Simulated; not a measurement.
**W16HSe31: geometry relaxation (part 1 of 3)**

System: W16HSe31 (defect cell, 48 atoms in the cell).
Method: DFT PBE, scalar-relativistic, plane waves, PAW, spin-polarised.

The structure derives from a Materials Project entry.

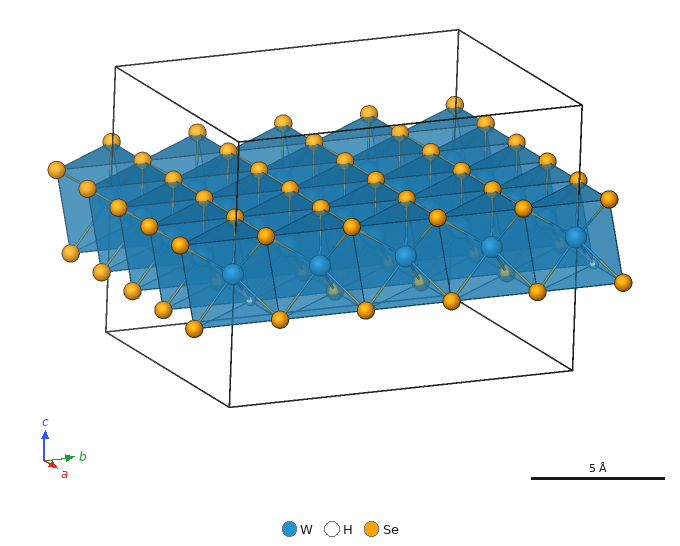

**Figure 1.** The starting structure (polyhedral view of the cell of the calculation, with the vacuum cut short, seen slightly off an axis; polyhedra are completed across the faces of the cell). An atom can appear more than once, as a periodic image.

Results in brief

| quantity | value |
| --- | --- |
| outcome | converged |
| electrons treated | 721 |
| free energy | −335739.5483 eV |
| Fermi energy | 2.445 eV |
| net moment of the cell | 1.00 μB |
| integrated absolute moment | 1.25 μB |
| final volume | 2541.05 Å³ |
| largest force (length of the vector) at the end | 0.041 eV/Å |
| hardware | 8 threads of Intel Xeon (Granite Rapids), 32 GiB of memory available, shared host |
| wall time | 2.1 min (CPU time 15 min) |
| peak memory | 5.9 GiB |

Notes

Spin–orbit coupling is left out, which matters for W. The k-point mesh is coarse for a cell of this size, so the results may not be converged.

Input file
```yaml
crystal:
  lattice:
    - [-6.635875, 11.493672, 1.0e-06]
    - [6.635876, 11.493672, 2.0e-06]
    - [1.658969, 2.873418, -16.658142]
  atoms:
    - { symbol: W, position: [0.5, 0.0, 0.0] }
    - { symbol: W, position: [0.5, 0.25, 0.0] }
    - { symbol: W, position: [0.7513507167, -0.0018122455, -0.0001226958], spin: 0.5 }
    - { symbol: W, position: [-0.0016065467, -0.0030672794, 0.0012696528], spin: 0.5 }
    - { symbol: W, position: [0.0, 0.25, 0.0] }
    - { symbol: W, position: [0.0, 0.5, 0.0] }
    - { symbol: W, position: [0.0, 0.75, 0.0] }
    - { symbol: W, position: [0.25, 0.0, 0.0] }
    - { symbol: W, position: [0.25, 0.25, 0.0] }
    - { symbol: W, position: [0.25, 0.5, 0.0] }
    - { symbol: W, position: [0.5, 0.5, 0.0] }
    - { symbol: W, position: [0.5, 0.75, 0.0] }
    - { symbol: W, position: [0.7490285311, 0.2508770288, 0.0009252103], spin: 0.5 }
    - { symbol: W, position: [0.75, 0.5, 0.0] }
    - { symbol: W, position: [0.75, 0.75, 0.0] }
    - { symbol: W, position: [0.25, 0.75, 0.0] }
    - { symbol: H, position: [0.8316620344, 0.112659943, 0.8988386612], spin: 0.5 }
    - { symbol: Se, position: [0.333333, 0.10828, 0.900214] }
    - { symbol: Se, position: [0.333333, 0.35828, 0.900214] }
    - { symbol: Se, position: [0.333333, 0.60828, 0.900214] }
    - { symbol: Se, position: [0.583333, 0.10828, 0.900214] }
    - { symbol: Se, position: [0.583333, 0.35828, 0.900214] }
    - { symbol: Se, position: [0.833333, 0.35828, 0.900214] }
    - { symbol: Se, position: [0.833333, 0.60828, 0.900214] }
    - { symbol: Se, position: [0.833333, 0.85828, 0.900214] }
    - { symbol: Se, position: [0.083333, 0.10828, 0.900214] }
    - { symbol: Se, position: [0.083333, 0.35828, 0.900214] }
    - { symbol: Se, position: [0.083333, 0.60828, 0.900214] }
    - { symbol: Se, position: [0.083333, 0.85828, 0.900214] }
    - { symbol: Se, position: [0.333333, 0.85828, 0.900214] }
    - { symbol: Se, position: [0.583333, 0.60828, 0.900214] }
    - { symbol: Se, position: [0.583333, 0.85828, 0.900214] }
    - { symbol: Se, position: [0.833333, 0.058387, 0.099786] }
    - { symbol: Se, position: [0.333333, 0.058387, 0.099786] }
    - { symbol: Se, position: [0.333333, 0.308387, 0.099786] }
    - { symbol: Se, position: [0.333333, 0.558387, 0.099786] }
    - { symbol: Se, position: [0.583333, 0.058387, 0.099786] }
    - { symbol: Se, position: [0.583333, 0.308387, 0.099786] }
    - { symbol: Se, position: [0.833333, 0.308387, 0.099786] }
    - { symbol: Se, position: [0.833333, 0.558387, 0.099786] }
    - { symbol: Se, position: [0.833333, 0.808387, 0.099786] }
    - { symbol: Se, position: [0.083333, 0.058387, 0.099786] }
    - { symbol: Se, position: [0.083333, 0.308387, 0.099786] }
    - { symbol: Se, position: [0.083333, 0.558387, 0.099786] }
    - { symbol: Se, position: [0.083333, 0.808387, 0.099786] }
    - { symbol: Se, position: [0.333333, 0.808387, 0.099786] }
    - { symbol: Se, position: [0.583333, 0.558387, 0.099786] }
    - { symbol: Se, position: [0.583333, 0.808387, 0.099786] }
magnetization:
  spin_polarized: true
basis:
  ecutwfc: 420
  fft_grid_basis: typed
kpoints:
  mp_grid: { grid: [1, 1, 1] }
hamiltonian:
  xc: pbe
  pseudopotentials: { kind: paw }
scf:
  occupations: { method: gaussian, width: 0.05 }
output:
  forces: true
  stress: false
  eigenvalues: false
  bader: false
  write_density: false
  volumetric_format: npy
  populations: true
relax:
  adjacent_minimum: "off"
  max_steps: 30
  f_tol: 0.05
```

Launch command:
```bash
dft run input.yaml --threads 8 --pin off --max-ram 16384MiB --backend cpu --events-out ev --progress --plain --runs-dir out
```

Output
```
settings of this run that can trade accuracy for cost: output.eigenvalues: false. Do not mix this run's numbers with those of runs without the same settings; the input reference describes each key
Engine: dft, x86_64-unknown-linux-gnu
Pseudopotentials: kind: paw
Pseudopotential: W, paw, valence charge 14, recommended cutoff 420 eV (normal), W.paw
Pseudopotential: H, paw, valence charge 1, recommended cutoff 420 eV (normal), H.paw
Pseudopotential: Se, paw, valence charge 16, recommended cutoff 420 eV (normal), Se.paw
Functional definition: PBE
  parameter kappa = 0.804
  parameter beta = 0.06672455060314922
  exchange = pbe_x(kappa = kappa, mu = beta*pi^2/3)
  correlation = pbe_c(beta = beta)
Crystal: 48 atoms, lattice volume = 2541.052 Å³
Basis set: ecut = 420 eV, 49711 PW (Γ), exchange–correlation on 180×180×240 points (8 copies of the dense FFT grid, shifted against one another)
Bands: 434, of which v1, the nominal top of the filled ones, is band 361 counted from 1 (360 counted from 0)
Symmetry: 1 space group operations
Space group: P1 (ITA 1), of the structure as read, at distance tolerance 1.4e-4 Å
Magnetic group: BNS 1.1 (UNI 1), of the structure as read, at distance tolerance 1.4e-4 Å
k-points: 1
Non-local potential: W, projectors of the file, l = 0: 3, l = 1: 2, l = 2: 2, l = 3: 1
Non-local potential: H, projectors of the file, l = 0: 2, l = 1: 1
Non-local potential: Se, projectors of the file, l = 0: 2, l = 1: 2, l = 2: 3, l = 3: 1
PAW form: soft (Blöchl's): semilocal exchange-correlation on the pseudo side does not see the compensation charge
PAW one-centre angular grid: W, 590 points (default); XC on 64 Gauss nodes
PAW one-centre angular grid: H, 110 points (default); XC on 64 Gauss nodes
PAW one-centre angular grid: Se, 590 points (default); XC on 64 Gauss nodes
Initial density: superposition of atomic densities (neutral atoms: chi_scale 0, normalization atom)
Starting moments: Σ|m| = 2 μB on 4 of 48 sites
Initial wavefunctions: pseudopotential atomic-orbital guess
Functional: x = pbe(κ = 0.804, μ = 0.2195149727645171), c = pbe(β = 0.06672455060314922)
iter 1 solved again at ethr=2.22e-3 eV; its pass at ethr=3.10e-3 eV (dr2=1.60e1 eV) is discarded
SCF iter   1: F=—  HF=-335742.319955 eV  |F-HF|=—  |Δ(HF+E_count)|=         —  Δρ=1.07e-2 (↑1.07e-2 ↓1.07e-2)  dr2=1.61e1  dr2_m=8.89e-2  M=1.000 μB ∫|m|=1.539 μB  β_m=0.30  ethr=2.22e-3  ⟨swp⟩=1.0  Hψ=4484  notcnv=0
Mixer restart at iter 1: flushing history
preconditioner: auto → Resta (q_TF=auto, 2.212 Å⁻¹)  ε∞=3.0  [insulator: Δε(μ)=0.094 eV  Ē_g=8.710 eV  σ=0.050 eV  W_gap=0.82  n_scr=456 (ndim 8)  ℏωp=12.4 eV  f_vac=0.595  D(μ)=9.33/eV (n_scr^D=22)  ε∞_Penn≈3.0  vacuum switching on, ρ_ref=5.5e-3 e/Å³]
spin=Collinear: Resta preconditioning applied to the charge; magnetization (m = ρ↑ − ρ↓) channel mixes plain (no charge-response kernel on spin).
SCF iter   2: F=—  HF=-335739.710583 eV  |F-HF|=—  |Δ(HF+E_count)|=    2.61e0  Δρ=7.59e-3 (↑7.47e-3 ↓7.59e-3)  dr2=6.90e0  dr2_m=5.79e-2  M=1.000 μB ∫|m|=1.477 μB  β_m=0.58  ethr=2.22e-3  ⟨swp⟩=2.0  Hψ=1014  notcnv=0
SCF iter   3: F=—  HF=-335738.294537 eV  |F-HF|=—  |Δ(HF+E_count)|=    1.42e0  Δρ=1.84e-3 (↑1.84e-3 ↓1.65e-3)  dr2=6.94e-1  dr2_m=9.26e-3  M=1.000 μB ∫|m|=1.345 μB  β_m=0.58  ethr=9.57e-4  ⟨swp⟩=2.5  Hψ=1237  notcnv=0  defer=126
SCF iter   4: F=—  HF=-335738.268589 eV  |F-HF|=—  |Δ(HF+E_count)|=   2.59e-2  Δρ=1.13e-3 (↑1.07e-3 ↓1.13e-3)  dr2=3.90e-1  dr2_m=3.56e-3  M=1.000 μB ∫|m|=1.306 μB  β_m=0.55  ethr=9.62e-5  ⟨swp⟩=3.0  Hψ=1117  notcnv=0  defer=126
SCF iter   5: F=—  HF=-335738.256954 eV  |F-HF|=—  |Δ(HF+E_count)|=   1.16e-2  Δρ=5.90e-4 (↑5.24e-4 ↓5.90e-4)  dr2=7.82e-2  dr2_m=1.65e-3  M=1.000 μB ∫|m|=1.296 μB  β_m=0.50  ethr=5.41e-5  ⟨swp⟩=2.0  Hψ=1146  notcnv=0  defer=134
SCF iter   6: F=—  HF=-335738.258233 eV  |F-HF|=—  |Δ(HF+E_count)|=         —  Δρ=3.14e-4 (↑3.14e-4 ↓2.98e-4)  dr2=7.31e-3  dr2_m=1.36e-3  M=1.000 μB ∫|m|=1.280 μB  β_m=0.50  ethr=1.08e-5  ⟨swp⟩=2.0  Hψ=1116  notcnv=0  defer=134
SCF iter   7: F=—  HF=-335738.259466 eV  |F-HF|=—  |Δ(HF+E_count)|=   1.23e-3  Δρ=1.97e-4 (↑1.97e-4 ↓1.82e-4)  dr2=3.01e-3  dr2_m=5.09e-4  M=1.000 μB ∫|m|=1.284 μB  β_m=0.54  ethr=1.01e-6  ⟨swp⟩=2.5  Hψ=1197  notcnv=0  defer=133
SCF iter   8: F=—  HF=-335738.260060 eV  |F-HF|=—  |Δ(HF+E_count)|=   5.94e-4  Δρ=1.33e-4 (↑1.33e-4 ↓1.19e-4)  dr2=2.50e-3  dr2_m=1.99e-4  M=1.000 μB ∫|m|=1.285 μB  β_m=0.56  ethr=4.18e-7  ⟨swp⟩=2.0  Hψ=1088  notcnv=0  defer=133
SCF iter   9: F=—  HF=-335738.260339 eV  |F-HF|=—  |Δ(HF+E_count)|=   2.79e-4  Δρ=8.45e-5 (↑8.45e-5 ↓7.56e-5)  dr2=1.25e-3  dr2_m=5.52e-5  M=1.000 μB ∫|m|=1.289 μB  β_m=0.43  ethr=3.46e-7  ⟨swp⟩=2.0  Hψ=1118  notcnv=0  defer=133
SCF iter  10: F=—  HF=-335738.260276 eV  |F-HF|=—  |Δ(HF+E_count)|=   6.28e-5  Δρ=2.74e-5 (↑2.74e-5 ↓2.55e-5)  dr2=4.31e-5  dr2_m=1.16e-5  M=1.000 μB ∫|m|=1.290 μB  β_m=0.65  ethr=1.73e-7  ⟨swp⟩=2.0  Hψ=1116  notcnv=0  defer=133
SCF iter  11: F=—  HF=-335738.332008 eV  |F-HF|=—  |Δ(HF+E_count)|=         —  Δρ=1.20e-3 (↑1.20e-3 ↓1.14e-3)  dr2=1.99e-3  dr2_m=3.12e-2  M=1.000 μB ∫|m|=1.872 μB  β_m=1.00  ethr=5.97e-9  ⟨swp⟩=3.0  Hψ=1590  notcnv=0  defer=133  κ⁻¹=1.8e-5(r=7)
SCF iter  12: F=—  HF=-335738.262175 eV  |F-HF|=—  |Δ(HF+E_count)|=   6.98e-2  Δρ=1.00e-3 (↑1.00e-3 ↓8.81e-4)  dr2=7.01e-3  dr2_m=2.01e-2  M=1.000 μB ∫|m|=1.424 μB  β_m=0.65  ethr=6.93e-6  ⟨swp⟩=2.0  Hψ=1586  notcnv=0  defer=133
SCF iter  13: F=—  HF=-335738.260998 eV  |F-HF|=—  |Δ(HF+E_count)|=   1.18e-3  Δρ=4.08e-4 (↑3.89e-4 ↓4.08e-4)  dr2=1.51e-2  dr2_m=3.03e-3  M=1.000 μB ∫|m|=1.361 μB  β_m=0.73  ethr=9.73e-7  ⟨swp⟩=2.5  Hψ=1591  notcnv=0  defer=133
SCF iter  14: F=—  HF=-335738.263678 eV  |F-HF|=—  |Δ(HF+E_count)|=   2.68e-3  Δρ=3.48e-4 (↑3.48e-4 ↓3.34e-4)  dr2=4.11e-2  dr2_m=8.99e-4  M=1.000 μB ∫|m|=1.336 μB  β_m=0.59  ethr=9.73e-7  ⟨swp⟩=2.0  Hψ=1249  notcnv=0  defer=133
SCF iter  15: F=—  HF=-335738.260196 eV  |F-HF|=—  |Δ(HF+E_count)|=   3.48e-3  Δρ=9.13e-5 (↑9.13e-5 ↓7.16e-5)  dr2=5.86e-4  dr2_m=1.11e-4  M=1.000 μB ∫|m|=1.314 μB  β_m=0.53  ethr=9.73e-7  ⟨swp⟩=2.0  Hψ=1096  notcnv=0  defer=133
SCF iter  16: F=—  HF=-335738.260254 eV  |F-HF|=—  |Δ(HF+E_count)|=         —  Δρ=3.85e-5 (↑3.85e-5 ↓3.67e-5)  dr2=1.36e-4  dr2_m=2.38e-5  M=1.000 μB ∫|m|=1.304 μB  ethr=8.13e-8  ⟨swp⟩=2.0  Hψ=1363  notcnv=0  defer=133
Mixer restart at iter 16: flushing history
SCF iter  17: F=—  HF=-335738.260296 eV  |F-HF|=—  |Δ(HF+E_count)|=         —  Δρ=1.36e-5 (↑1.36e-5 ↓1.03e-5)  dr2=1.23e-5  dr2_m=2.23e-6  M=1.000 μB ∫|m|=1.292 μB  β_m=0.53  ethr=5.97e-9  ⟨swp⟩=3.5  Hψ=2134  notcnv=0  defer=125
SCF iter  18: F=—  HF=-335738.260300 eV  |F-HF|=—  |Δ(HF+E_count)|=   4.26e-6  Δρ=1.07e-5 (↑9.91e-6 ↓1.07e-5)  dr2=2.16e-5  dr2_m=1.07e-6  M=1.000 μB ∫|m|=1.293 μB  β_m=0.43  ethr=1.71e-9  ⟨swp⟩=2.0  Hψ=1221  notcnv=0  defer=125
SCF iter  19: F=—  HF=-335738.338240 eV  |F-HF|=—  |Δ(HF+E_count)|=         —  Δρ=1.39e-3 (↑1.35e-3 ↓1.39e-3)  dr2=3.76e-3  dr2_m=4.31e-2  M=0.731 μB ∫|m|=1.435 μB  β_m=1.00  ethr=1.71e-9  ⟨swp⟩=2.0  Hψ=1087  notcnv=0  defer=125  κ⁻¹=1.0e0(r=1)
SCF iter  20: F=—  HF=-335738.267029 eV  |F-HF|=—  |Δ(HF+E_count)|=   7.12e-2  Δρ=1.14e-3 (↑1.05e-3 ↓1.14e-3)  dr2=3.16e-2  dr2_m=2.65e-2  M=1.000 μB ∫|m|=1.262 μB  β_m=0.43  ethr=6.93e-6  ⟨swp⟩=2.0  Hψ=1597  notcnv=0  defer=125
SCF iter  21: F=—  HF=-335738.263276 eV  |F-HF|=—  |Δ(HF+E_count)|=   3.75e-3  Δρ=7.25e-4 (↑7.25e-4 ↓7.23e-4)  dr2=2.64e-2  dr2_m=1.08e-2  M=1.000 μB ∫|m|=1.250 μB  β_m=0.48  ethr=4.39e-6  ⟨swp⟩=2.0  Hψ=1099  notcnv=0  defer=125
SCF iter  22: F=—  HF=-335738.262985 eV  |F-HF|=—  |Δ(HF+E_count)|=   2.92e-4  Δρ=5.04e-4 (↑5.04e-4 ↓4.99e-4)  dr2=2.99e-2  dr2_m=4.51e-3  M=1.000 μB ∫|m|=1.255 μB  β_m=0.46  ethr=3.66e-6  ⟨swp⟩=2.0  Hψ=1137  notcnv=0  defer=125
SCF iter  23: F=—  HF=-335738.260093 eV  |F-HF|=—  |Δ(HF+E_count)|=   2.89e-3  Δρ=1.07e-4 (↑1.01e-4 ↓1.07e-4)  dr2=3.68e-4  dr2_m=2.28e-4  M=1.000 μB ∫|m|=1.274 μB  β_m=0.46  ethr=3.66e-6  ⟨swp⟩=2.0  Hψ=1167  notcnv=0  defer=125
SCF iter  24: F=—  HF=-335738.260221 eV  |F-HF|=—  |Δ(HF+E_count)|=         —  Δρ=4.86e-5 (↑4.86e-5 ↓4.58e-5)  dr2=1.21e-4  dr2_m=4.17e-5  M=1.000 μB ∫|m|=1.284 μB  ethr=5.11e-8  ⟨swp⟩=2.5  Hψ=1592  notcnv=0  defer=125
Mixer restart at iter 24: flushing history
SCF iter  25: F=—  HF=-335738.260299 eV  |F-HF|=—  |Δ(HF+E_count)|=         —  Δρ=7.84e-6 (↑7.84e-6 ↓6.08e-6)  dr2=1.16e-6  dr2_m=9.48e-7  M=1.000 μB ∫|m|=1.293 μB  β_m=0.46  ethr=1.71e-9  ⟨swp⟩=3.0  Hψ=2126  notcnv=0  defer=125
SCF iter  26: F=—  HF=-335738.260300 eV  |F-HF|=—  |Δ(HF+E_count)|=   1.00e-6  Δρ=4.99e-6 (↑4.80e-6 ↓4.99e-6)  dr2=1.02e-6  dr2_m=4.57e-7  M=1.000 μB ∫|m|=1.293 μB  β_m=0.56  ethr=1.60e-10  ⟨swp⟩=2.5  Hψ=1302  notcnv=0  defer=125
SCF iter  27: F=—  HF=-335738.260300 eV  |F-HF|=—  |Δ(HF+E_count)|=   7.49e-7  Δρ=4.60e-6 (↑4.60e-6 ↓3.49e-6)  dr2=1.26e-6  dr2_m=2.91e-7  M=1.000 μB ∫|m|=1.293 μB  β_m=0.60  ethr=1.41e-10  ⟨swp⟩=2.5  Hψ=1091  notcnv=0  defer=125
SCF iter  28: F=-335738.260299 eV  HF=-335738.260301 eV  |F-HF|=2.33e-6  |Δ(HF+E_count)|=   7.21e-7  Δρ=4.75e-6 (↑4.75e-6 ↓1.57e-6)  dr2=2.64e-6  dr2_m=8.56e-8  M=1.000 μB ∫|m|=1.294 μB  ethr=1.41e-10  ⟨swp⟩=1.0  Hψ=2404  notcnv=0
SCF 1 converged in 28 iterations: F = -335738.260299 eV  dr2 = 2.64e-6
  greatest PAW one-centre occupation: 1.000 electrons in one spin orbital (limit 2), on the Se atom at site 37 (counted from 0), in its partial waves of l = 2
relax step   1: F+E_penalty+E_count = -335738.26029883 eV  Δ(F+E_penalty+E_count) = +0.000e0 eV  max|allowed force component| = 2.053e0 eV/Å  Δτ_max = 0.0000 Å  (28 SCF iters, dr2 threshold 6.25e-5 eV, accepted)
Initial density: handed on by an earlier stage of this run
Starting moments: Σ|m| = 2 μB on 4 of 48 sites; this step starts from the density that it was given
Initial wavefunctions: those handed on with the density
iter 1 solved again at ethr=1.25e-5 eV; its pass at ethr=3.10e-3 eV (dr2=9.02e-2 eV) is discarded
```
